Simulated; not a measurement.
# Cu3Ni: the equilibrium cell

Aim: relax the cell and atoms of Cu3Ni.

Program: an electronic-structure code. Level of theory: DFT PBEsol, scalar-relativistic, plane waves, PAW. These are calculated values, not measurements.

1 further run of the same task is left out (it didn't finish).

### 1 Starting point

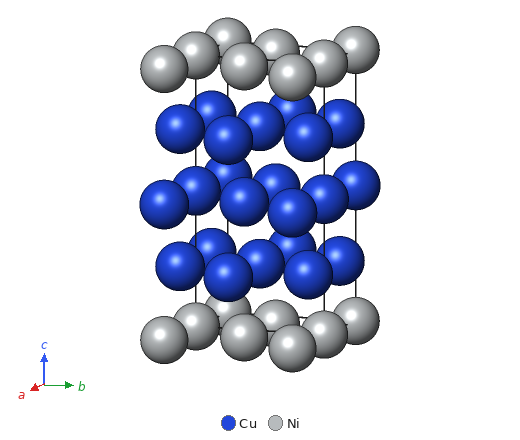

Start, viewed slightly off an axis; copper blue, nickel light grey. 2×1×1 cells are drawn. Atoms on the faces are drawn again on the opposite ones. The cell drawn here is the conventional one.

Structure file:

```xyz
4
Lattice="1.3162 -2.0604 0.0000 1.3162 2.0604 0.0000 0.0000 0.0000 8.2459" Properties=species:S:1:pos:R:3 pbc="T T T"
Cu    1.3162    0.0000    6.2117
Cu    0.0000    0.0000    4.1229
Cu    1.3162    0.0000    2.0342
Ni    0.0000    0.0000    0.0000
```

Source of the structure: the Materials Project (structure only).

### 2 A first look at the start

Contents of input.yaml:

```yaml
crystal:
  lattice:
    - [1.3161551, -2.06036076, 0.0]
    - [1.3161551, 2.06036076, 0.0]
    - [0.0, 0.0, 8.24586025]
  atoms:
    - { symbol: Cu, position: [0.5, 0.5, 0.75330878] }
    - { symbol: Cu, position: [0.0, 0.0, 0.5] }
    - { symbol: Cu, position: [0.5, 0.5, 0.24669122] }
    - { symbol: Ni, position: [0.0, 0.0, 0.0], spin: -2.0 }
basis:
  ecutwfc: 420
kpoints:
  mp_grid: { grid: [8, 8, 2] }
hamiltonian:
  xc: pbesol
scf:
  occupations: { method: gaussian, width: 0.1 }
  lower_state_search: "off"
output:
  forces: true
  stress: true
  eigenvalues: true
  populations: true
magnetization:
  spin_polarized: true
```

The run is started by

```console
> dft run input.yaml --threads 1 --pin off --max-ram 2560MiB --backend cpu --events-out ev --progress --plain --runs-dir out
```

Log, cut to the lines that bear on the results:

```text
[...]
SCF converged after 30 iterations
Magnetization: -0.2309 μB (37.3846 up, 37.6154 down)
Absolute magnetization: 0.2927 μB (∫|ρ↑−ρ↓|, with the PAW one-centre terms)
Spin contamination: 0.0057 ħ² per cell (⟨S²⟩ above its minimum at these occupations)
Per-site moments (μB) at R_I (Å): [(0.0032958015141582387, 0.999421861342155), (0.002542592977444745, 1.0085056179867633), (0.003295801514158244, 0.9994218613421548), (-0.257413309547833, 0.9994218613421548)]
Free energy (F): -25571.103940 eV
[...]
E sigma→0 (E₀):  -25571.098693 eV
Entropy (-TS):   -0.010494 eV (-2.624 meV/atom)
Fermi energy:    17.602833 eV
[...]
--- Forces (eV/Å), atoms counted from 1 ---
  atom   1  Cu     0.00000000     0.00000000     0.00483352
  atom   2  Cu    -0.00000000     0.00000000     0.00000000
  atom   3  Cu     0.00000000     0.00000000    -0.00483352
  atom   4  Ni     0.00000000     0.00000000     0.00000000
[...]
--- Stress (GPa, compression-positive) ---
       -0.409023       0.000000       0.000000
        0.000000      -2.996219       0.000000
        0.000000       0.000000      -1.308121
  P = ⅓ Tr σ = -1.5711 GPa (-15.711 kbar)
--- Band table (eV; the first three rows and the last of 84) ---
[...]
--- Löwdin populations: 4 sites ---
  site symbol       q [e]    m [muB]
     0     Cu     18.7830     0.0007
     1     Cu     18.8127     0.0006
     2     Cu     18.7830     0.0007
     3     Ni     17.8636    -0.2521
  spilling = 0.010104 (of n_electrons = 75.000000)
```

It took 26 s on 1 thread of Arm Neoverse V2, shared host; peak memory 0.41 GiB.

Site by site:

```csv
atom,moment in the atom's sphere (μB),Löwdin electrons
Cu1,0.00,18.78
Cu2,0.00,18.81
Cu3,0.00,18.78
Ni4,-0.26,17.86
```

The Löwdin counts miss 0.76 of the 75 electrons, which the atomic orbitals do not span, so they are no charges.

Read-out: pressure -1.6 GPa, largest force 0.00 eV/Å, gap on this mesh none (metal). The gap decides the next run's mesh: 18×18×6 points.

(Continued in part 2 of 2.)
